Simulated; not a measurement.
# NbI₂O monolayer: how its atoms lie

NbI₂O monolayer; a = 7.473 Å and b = 3.866 Å in the plane. The picture shows the structure after relaxing cell and atoms with PBEsol.

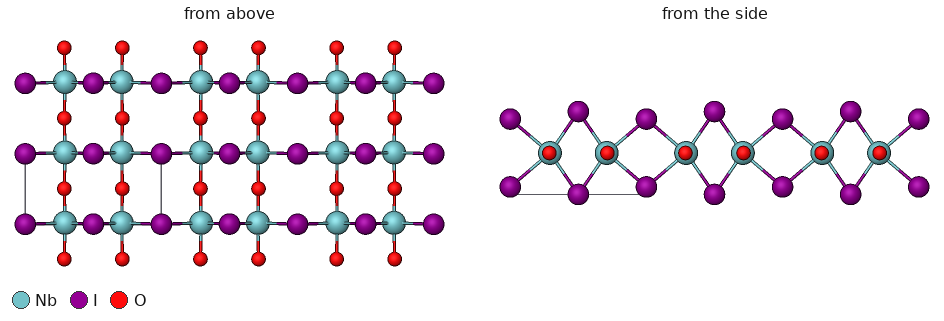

From bottom to top the planes hold I, I, Nb and O, I, I, and the layer measures 4.55 Å from the lowest to the highest nuclei. Around each Nb lie four I and two O, at the corners of a distorted octahedron, 1.88–2.87 Å away.

Cost of the run (cell relaxation, PBEsol, NbI2O, 8 atoms, k-mesh 5×8×1, cutoff 420 eV): 4.2 min of wall time on 4 threads of Arm Neoverse V1, shared host.
